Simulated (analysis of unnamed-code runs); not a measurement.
# Charge states of O_i in Al₂O₃

An O interstitial, placed in a void with 5 neighbours (O_i) in Al₂O₃ (R3̄c), in a supercell of 80 atoms. The energies are PBEsol results of Quantum ESPRESSO. Zero on the horizontal axis is the valence edge.

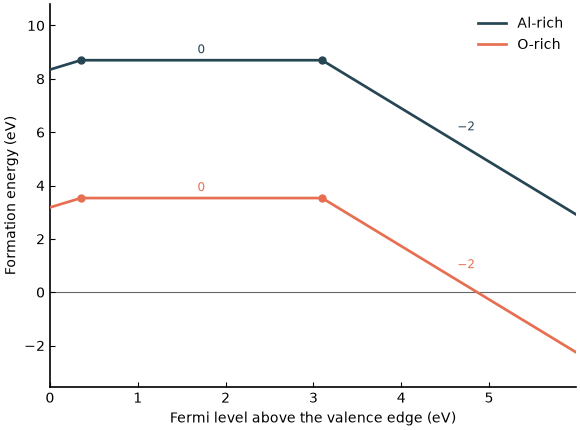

From the valence edge to the conduction edge the lowest charge state goes +1 → 0 → −2. The transition levels are ε(+1/0) = 0.35 eV and ε(0/−2) = 3.10 eV above the valence edge. −1 is never the lowest state: the defect goes from 0 straight to −2, which is called negative-U behaviour. Going from Al-rich to O-rich conditions lowers all formation energies by 5.17 eV and leaves the transition levels where they are. Under O-rich conditions the energy falls below zero for some positions of the Fermi level, where the crystal would take up the defect by itself. Each limit is set by that element alone; where another compound of these elements is stable, the true range is narrower. Charge states from +1 to −2 were run. Only this site was run; in some charge states another one may be lower. The corrections for finite cell size reach 0.45 eV. PBEsol gives a gap of 5.99 eV, probably less than the measured one, and it can misplace deep levels by an eV or more.

Values given without a source come from calculations.

Measured cost of this study's runs, whether or not they are used above (Quantum ESPRESSO's pw.x and pp.x, relaxation of atoms and post-processing, Al32O49, 81 atoms), all on 4 MPI ranks of Arm Neoverse V1, shared host:

| level | charge | cutoff | wall time |
| --- | --- | --- | --- |
| PBEsol | -2 | 367.4 eV | 27 min |
| PBEsol | 0 | 367.4 eV | 15 min |
| PBEsol, spin-polarised | -1 | 367.4 eV | 20 min |
| PBEsol, spin-polarised | +1 | 367.4 eV | 19 min |
| PBEsol | -2 | 544.2 eV | 3.3 min |
| PBEsol | 0 | 544.2 eV | 4.3 min |
| PBEsol, spin-polarised | -1 | 544.2 eV | 11 min |
| PBEsol, spin-polarised | +1 | 544.2 eV | 9.1 min |
